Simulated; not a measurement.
# V_N (site 2) in Si3N4 (P6_3/m): charge-transition levels and formation energies

Charge states of V_N (site 2) in Si3N4 (P6_3/m), set against the band edges. Model: a cell of 84 host atoms with 1 N taken out.

Method: place-levels on PBEsol runs: charge-transition levels and formation energies with image-charge correction and potential alignment at the atomic sites; PAW set soft_1.

### 1. The starting structure

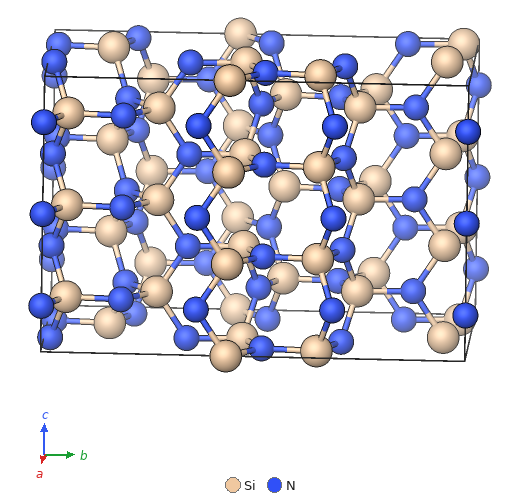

The starting structure, seen slightly off an axis (silicon light orange, nitrogen blue). Bonds to atoms that aren't drawn are left out. Some periodic images of atoms are drawn too.

The cell holds 83 atoms: 36 Si and 47 N. Cell: a = 7.624 Å, b = 13.206 Å, c = 8.731 Å, α = 90.0°, β = 90.0°, γ = 90.0°. It derives from Si3N4 (space group P6_3/m). Nearest the centre at fractional (0.680, 0.650, 0.583): Si59 at 1.74 Å, Si32 at 1.74 Å, Si35 at 1.74 Å, N42 at 2.78 Å, N48 at 2.82 Å, N75 at 2.82 Å, N80 at 2.82 Å, N52 at 2.82 Å.

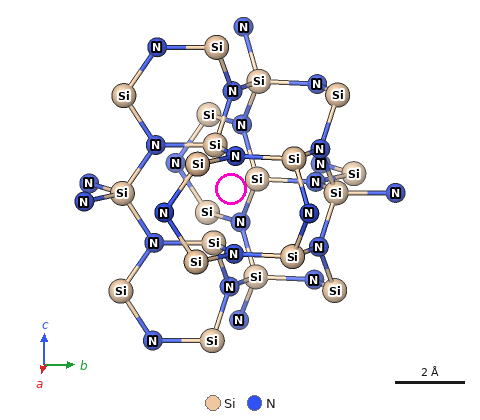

The atoms within 5 Å of the centre. A ring marks the centre wherever it is empty.

As a file:

```xyz
83
Lattice="7.6245 0.0000 0.0000 0.0000 13.2059 0.0000 0.0000 0.0000 8.7308" Properties=species:S:1:pos:R:3 pbc="T T T"
Si    2.4354   12.0574    2.1827
Si    6.2476    5.4544    2.1827
Si    2.2124    1.5348    0.7276
Si    6.0246    8.1378    0.7276
Si    0.2230   10.5226    0.7276
Si    4.0352    3.9196    0.7276
Si    3.5892    9.2864    2.1827
Si    7.4014    2.6834    2.1827
Si    1.5999    5.0681    2.1827
Si    5.4121   11.6711    2.1827
Si    1.3768    7.7515    0.7276
Si    5.1891    1.1485    0.7276
N     0.0000    4.4020    2.1827
N     3.8122   11.0050    2.1827
N     0.0000    8.8040    0.7276
N     3.8122    2.2010    0.7276
N     1.0323   11.0269    2.1827
N     4.8445    4.4239    2.1827
N     2.4032   13.0104    0.7276
N     6.2155    6.4074    0.7276
N     2.4413    4.6195    0.7276
N     6.2535   11.2225    0.7276
N     1.3710    1.9835    2.1827
N     5.1832    8.5865    2.1827
N     2.7800    8.7820    0.7276
N     6.5922    2.1790    0.7276
N     1.4090    6.7985    2.1827
N     5.2212    0.1956    2.1827
Si    2.4354   12.0574    5.0929
Si    6.2476    5.4544    5.0929
Si    2.2124    1.5348    3.6378
Si    6.0246    8.1378    3.6378
Si    0.2230   10.5226    3.6378
Si    4.0352    3.9196    3.6378
Si    3.5892    9.2864    5.0929
Si    7.4014    2.6834    5.0929
Si    1.5999    5.0681    5.0929
Si    5.4121   11.6711    5.0929
Si    1.3768    7.7515    3.6378
Si    5.1891    1.1485    3.6378
N     0.0000    4.4020    5.0929
N     3.8122   11.0050    5.0929
N     0.0000    8.8040    3.6378
N     3.8122    2.2010    3.6378
N     1.0323   11.0269    5.0929
N     4.8445    4.4239    5.0929
N     2.4032   13.0104    3.6378
N     6.2155    6.4074    3.6378
N     2.4413    4.6195    3.6378
N     6.2535   11.2225    3.6378
N     1.3710    1.9835    5.0929
N     2.7800    8.7820    3.6378
N     6.5922    2.1790    3.6378
N     1.4090    6.7985    5.0929
N     5.2212    0.1956    5.0929
Si    2.4354   12.0574    8.0032
Si    6.2476    5.4544    8.0032
Si    2.2124    1.5348    6.5481
Si    6.0246    8.1378    6.5481
Si    0.2230   10.5226    6.5481
Si    4.0352    3.9196    6.5481
Si    3.5892    9.2864    8.0032
Si    7.4014    2.6834    8.0032
Si    1.5999    5.0681    8.0032
Si    5.4121   11.6711    8.0032
Si    1.3768    7.7515    6.5481
Si    5.1891    1.1485    6.5481
N     0.0000    4.4020    8.0032
N     3.8122   11.0050    8.0032
N     0.0000    8.8040    6.5481
N     3.8122    2.2010    6.5481
N     1.0323   11.0269    8.0032
N     4.8445    4.4239    8.0032
N     2.4032   13.0104    6.5481
N     6.2155    6.4074    6.5481
N     2.4413    4.6195    6.5481
N     6.2535   11.2225    6.5481
N     1.3710    1.9835    8.0032
N     5.1832    8.5865    8.0032
N     2.7800    8.7820    6.5481
N     6.5922    2.1790    6.5481
N     1.4090    6.7985    8.0032
N     5.2212    0.1956    8.0032
```

The host's dielectric constants go in as inputs: (4.29, 4.29, 4.37) for the electrons alone, (8.29, 8.29, 8.25) with the ions, from a response run on this crystal (DFPT, PBEsol) at that run's own cell.

The cell's shortest repeat is 7.6 Å.

### 2. Charge states

A transition level is the Fermi level at which two charge states cost the same, so each charge needs its own total energy, at its own relaxed structure.

Each atom starts 0.05 Å or so off its site in a random direction: a symmetric start keeps its symmetry, and would miss off-centre moves and Jahn–Teller distortions. Forces are taken at one point at (¼, ¼, ¼). The cell holds 1 electron fewer than the neutral one, with a uniform background that keeps it neutral on the whole.

The sampling was tested on the host first: at the k-points planned (1x1x1 shifted 0.25 0.25 0.25) its energy lies -0.001 eV an atom from the dense-mesh value, under the bound of 0.02 eV set for this test; that bounds the host's error, not the defect's.

One of the inputs; charge, spin and start change from state to state.

File qp1.relax/input.yaml:

```yaml
crystal:
  lattice:
    - [7.62445725, 0.0, 0.0]
    - [0.0, 13.20594735, 0.0]
    - [0.0, 0.0, 8.73076733]
  atoms:
    - { symbol: Si, position: [0.31941753, 0.91302795, 0.25] }
    - { symbol: Si, position: [0.81941753, 0.41302795, 0.25] }
    - { symbol: Si, position: [0.29016683, 0.11622274, 0.08333333] }
    - { symbol: Si, position: [0.79016683, 0.61622274, 0.08333333] }
    - { symbol: Si, position: [0.0292507, 0.79680521, 0.08333333] }
    - { symbol: Si, position: [0.5292507, 0.29680521, 0.08333333] }
    - { symbol: Si, position: [0.4707493, 0.70319479, 0.25] }
    - { symbol: Si, position: [0.9707493, 0.20319479, 0.25] }
    - { symbol: Si, position: [0.20983317, 0.38377726, 0.25] }
    - { symbol: Si, position: [0.70983317, 0.88377726, 0.25] }
    - { symbol: Si, position: [0.18058247, 0.58697205, 0.08333333] }
    - { symbol: Si, position: [0.68058247, 0.08697205, 0.08333333] }
    - { symbol: "N", position: [0.0, 0.33333333, 0.25] }
    - { symbol: "N", position: [0.5, 0.83333333, 0.25] }
    - { symbol: "N", position: [0.0, 0.66666667, 0.08333333] }
    - { symbol: "N", position: [0.5, 0.16666667, 0.08333333] }
    - { symbol: "N", position: [0.13538853, 0.83499559, 0.25] }
    - { symbol: "N", position: [0.63538853, 0.33499559, 0.25] }
    - { symbol: "N", position: [0.31520089, 0.98519206, 0.08333333] }
    - { symbol: "N", position: [0.81520089, 0.48519206, 0.08333333] }
    - { symbol: "N", position: [0.32018764, 0.34980353, 0.08333333] }
    - { symbol: "N", position: [0.82018764, 0.84980353, 0.08333333] }
    - { symbol: "N", position: [0.17981236, 0.15019647, 0.25] }
    - { symbol: "N", position: [0.67981236, 0.65019647, 0.25] }
    - { symbol: "N", position: [0.36461147, 0.66500441, 0.08333333] }
    - { symbol: "N", position: [0.86461147, 0.16500441, 0.08333333] }
    - { symbol: "N", position: [0.18479911, 0.51480794, 0.25] }
    - { symbol: "N", position: [0.68479911, 0.01480794, 0.25] }
    - { symbol: Si, position: [0.31941753, 0.91302795, 0.58333333] }
    - { symbol: Si, position: [0.81941753, 0.41302795, 0.58333333] }
    - { symbol: Si, position: [0.29016683, 0.11622274, 0.41666667] }
    - { symbol: Si, position: [0.79016683, 0.61622274, 0.41666667] }
    - { symbol: Si, position: [0.0292507, 0.79680521, 0.41666667] }
    - { symbol: Si, position: [0.5292507, 0.29680521, 0.41666667] }
    - { symbol: Si, position: [0.4707493, 0.70319479, 0.58333333] }
    - { symbol: Si, position: [0.9707493, 0.20319479, 0.58333333] }
    - { symbol: Si, position: [0.20983317, 0.38377726, 0.58333333] }
    - { symbol: Si, position: [0.70983317, 0.88377726, 0.58333333] }
    - { symbol: Si, position: [0.18058247, 0.58697205, 0.41666667] }
    - { symbol: Si, position: [0.68058247, 0.08697205, 0.41666667] }
    - { symbol: "N", position: [0.0, 0.33333333, 0.58333333] }
    - { symbol: "N", position: [0.5, 0.83333333, 0.58333333] }
    - { symbol: "N", position: [0.0, 0.66666667, 0.41666667] }
    - { symbol: "N", position: [0.5, 0.16666667, 0.41666667] }
    - { symbol: "N", position: [0.13538853, 0.83499559, 0.58333333] }
    - { symbol: "N", position: [0.63538853, 0.33499559, 0.58333333] }
    - { symbol: "N", position: [0.31520089, 0.98519206, 0.41666667] }
    - { symbol: "N", position: [0.81520089, 0.48519206, 0.41666667] }
    - { symbol: "N", position: [0.32018764, 0.34980353, 0.41666667] }
    - { symbol: "N", position: [0.82018764, 0.84980353, 0.41666667] }
    - { symbol: "N", position: [0.17981236, 0.15019647, 0.58333333] }
    - { symbol: "N", position: [0.36461147, 0.66500441, 0.41666667] }
    - { symbol: "N", position: [0.86461147, 0.16500441, 0.41666667] }
    - { symbol: "N", position: [0.18479911, 0.51480794, 0.58333333] }
    - { symbol: "N", position: [0.68479911, 0.01480794, 0.58333333] }
    - { symbol: Si, position: [0.31941753, 0.91302795, 0.91666667] }
    - { symbol: Si, position: [0.81941753, 0.41302795, 0.91666667] }
    - { symbol: Si, position: [0.29016683, 0.11622274, 0.75] }
    - { symbol: Si, position: [0.79016683, 0.61622274, 0.75] }
    - { symbol: Si, position: [0.0292507, 0.79680521, 0.75] }
    - { symbol: Si, position: [0.5292507, 0.29680521, 0.75] }
    - { symbol: Si, position: [0.4707493, 0.70319479, 0.91666667] }
    - { symbol: Si, position: [0.9707493, 0.20319479, 0.91666667] }
    - { symbol: Si, position: [0.20983317, 0.38377726, 0.91666667] }
    - { symbol: Si, position: [0.70983317, 0.88377726, 0.91666667] }
    - { symbol: Si, position: [0.18058247, 0.58697205, 0.75] }
    - { symbol: Si, position: [0.68058247, 0.08697205, 0.75] }
    - { symbol: "N", position: [0.0, 0.33333333, 0.91666667] }
    - { symbol: "N", position: [0.5, 0.83333333, 0.91666667] }
    - { symbol: "N", position: [0.0, 0.66666667, 0.75] }
    - { symbol: "N", position: [0.5, 0.16666667, 0.75] }
    - { symbol: "N", position: [0.13538853, 0.83499559, 0.91666667] }
    - { symbol: "N", position: [0.63538853, 0.33499559, 0.91666667] }
    - { symbol: "N", position: [0.31520089, 0.98519206, 0.75] }
    - { symbol: "N", position: [0.81520089, 0.48519206, 0.75] }
    - { symbol: "N", position: [0.32018764, 0.34980353, 0.75] }
    - { symbol: "N", position: [0.82018764, 0.84980353, 0.75] }
    - { symbol: "N", position: [0.17981236, 0.15019647, 0.91666667] }
    - { symbol: "N", position: [0.67981236, 0.65019647, 0.91666667] }
    - { symbol: "N", position: [0.36461147, 0.66500441, 0.75] }
    - { symbol: "N", position: [0.86461147, 0.16500441, 0.75] }
    - { symbol: "N", position: [0.18479911, 0.51480794, 0.91666667] }
    - { symbol: "N", position: [0.68479911, 0.01480794, 0.91666667] }
  host:
    repeats: [1, 1, 3]
    atoms:
      - { symbol: Si, position: [0.31941753, 0.91302795, 0.75] }
      - { symbol: Si, position: [0.81941753, 0.41302795, 0.75] }
      # ... 26 more atoms of the perfect host
total_charge: 1
basis:
  ecutwfc: 420
  xc_grid: 2
hamiltonian:
  xc: pbesol
  pseudopotentials: { kind: paw, paw: { folder: soft_1 }, xc_functional: pbe }
kpoints:
  mp_grid: { grid: [1, 1, 1], shift: [0.25, 0.25, 0.25] }
scf:
  occupations: { method: fixed }
  max_iter: 60
output:
  forces: true
  charged_corrections:
    epsilon: [4.29, 4.29, 4.37]
    static_epsilon: [8.29, 8.29, 8.25]
    defect_position: [0.679812, 0.650196, 0.583333]
relax:
  f_tol: 0.02
  max_steps: 80
  random_displacement: { amplitude: 0.05, seed: 1176 }
checkpoint:
  write: "../qp1.relax.run"
  compress: false
  write_wavefunctions: true
  write_every: 100000
```

On the command line:

```
> dft run input.yaml --threads 4 --pin off --max-ram 7536MiB --backend cpu --events-out ev --progress --plain --runs-dir out
```

Defect states can disperse in a cell of this size, so the energy is taken again at a 2×2×2 shifted mesh, on the relaxed structure.

The run of this state that the levels use, under PBEsol:

File qp1.point/input.yaml:

```yaml
crystal:
  checkpoint: "../qp1.relax.run"
  host: checkpoint
total_charge: 1
basis:
  ecutwfc: 420
  xc_grid: 2
hamiltonian:
  xc: pbesol
  pseudopotentials: { kind: paw, paw: { folder: soft_1 }, xc_functional: pbe }
kpoints:
  mp_grid: { grid: [2, 2, 2], shift: [0.5, 0.5, 0.5] }
scf:
  occupations: { method: fermi_dirac, width: 0.01 }
  max_iter: 60
output:
  forces: true
  eigenvalues: true
  charged_corrections:
    epsilon: [4.29, 4.29, 4.37]
    static_epsilon: [8.29, 8.29, 8.25]
    defect_position: [0.679812, 0.650196, 0.583333]
  eigenstates: { localisation: true }
  populations: true
  band_densities: [{ bands: [v1, v1] }, { bands: [c1, c1] }]
  write_density: true
  write_potential: true
  volumetric_format: npy
checkpoint:
  read: "../qp1.relax.run"
  write: "../qp1.point.run"
  compress: false
  write_wavefunctions: false
  write_every: 100000
```

Relaxations under PBEsol at one point at (¼, ¼, ¼); times on 4 threads of Arm Neoverse V1, shared host:

| charge | moment (μB) | occupations | outcome | steps | largest displacement against the far atoms (Å) | time |
| --- | --- | --- | --- | --- | --- | --- |
| 0 | 1 | fixed | converged | 10 | 0.24 | 3.6 min |
| +1 | 0 | fixed | converged | 7 | 0.07 | 74 s |
| +2 | 1 | fixed | converged | 7 | 0.08 | 3.2 min |
| +3 | 0 | fixed | converged | 7 | 0.07 | 92 s |
| +3 | 2 | fixed | converged | 9 | 0.08 | 3.8 min |

Single points under PBEsol at a 2×2×2 shifted mesh; times on 4 threads of Arm Neoverse V1, shared host:

| charge | moment (μB) | occupations | outcome | time |
| --- | --- | --- | --- | --- |
| 0 | 1 | fermi-dirac | converged | 2.8 min |
| +1 | 0 | fermi-dirac | converged | 77 s |
| +2 | 1 | fermi-dirac | converged | 3.3 min |
| +3 | 0 | fermi-dirac | converged | 93 s |
| +3 | 2 | fermi-dirac | converged | 3.3 min |

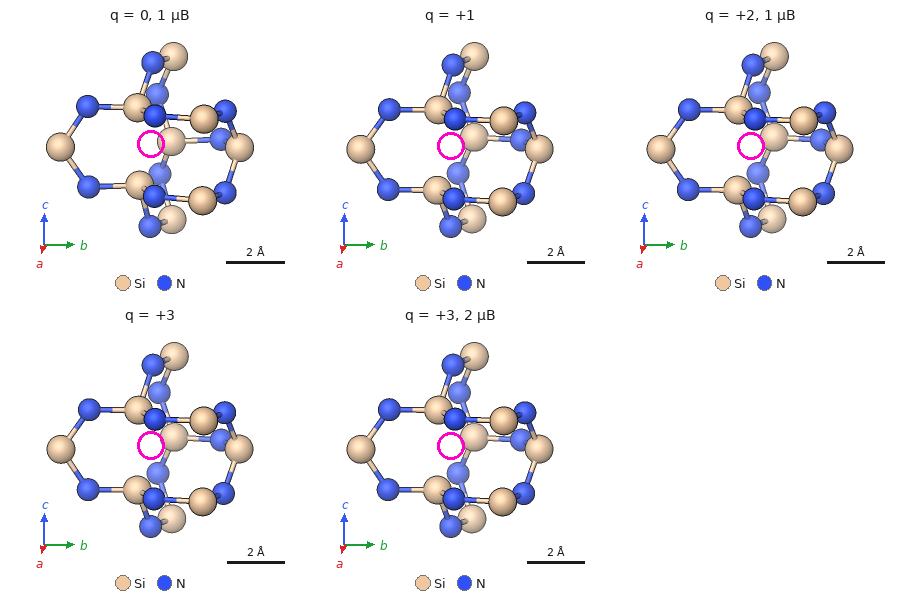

The structures near the centre after relaxation with PBEsol, by charge. A ring marks the centre wherever it is empty.

Distances (Å) from the ideal centre to the nearest atoms after relaxation with PBEsol:

| charge | moment (μB) | 1. | 2. | 3. | 4. | 5. | 6. |
| --- | --- | --- | --- | --- | --- | --- | --- |
| 0 | 1 | Si 1.54 | Si 1.63 | Si 1.82 | N 2.59 | N 2.70 | N 2.73 |
| +1 | 0 | Si 1.73 | Si 1.73 | Si 1.82 | N 2.76 | N 2.77 | N 2.77 |
| +2 | 1 | Si 1.73 | Si 1.73 | Si 1.82 | N 2.75 | N 2.77 | N 2.78 |
| +3 | 0 | Si 1.73 | Si 1.73 | Si 1.81 | N 2.75 | N 2.77 | N 2.78 |
| +3 | 2 | Si 1.73 | Si 1.73 | Si 1.81 | N 2.75 | N 2.77 | N 2.78 |

(Continued in part 2 of 2.)

[Logs are printed without paths, hosts, clocks, repeated set-up lines and the standing remarks that a program may print on its own settings, such as how far it seeks lower states.]

[Hosts, paths, dates, database ids (printed as entryN), source tags and the programs' standing remarks are cut or masked in the printed files.]

[Where a table of states has a column of steps, it counts the stored structures, which are thinned; the runs took as many ionic steps or more.]

[A defect's name tells the site on which it was built; relaxed atoms can leave that site.]

[For some hosts the program warned that the k-mesh of the response run may be too coarse for force constants and the static dielectric constant; such warnings are not shown here.]
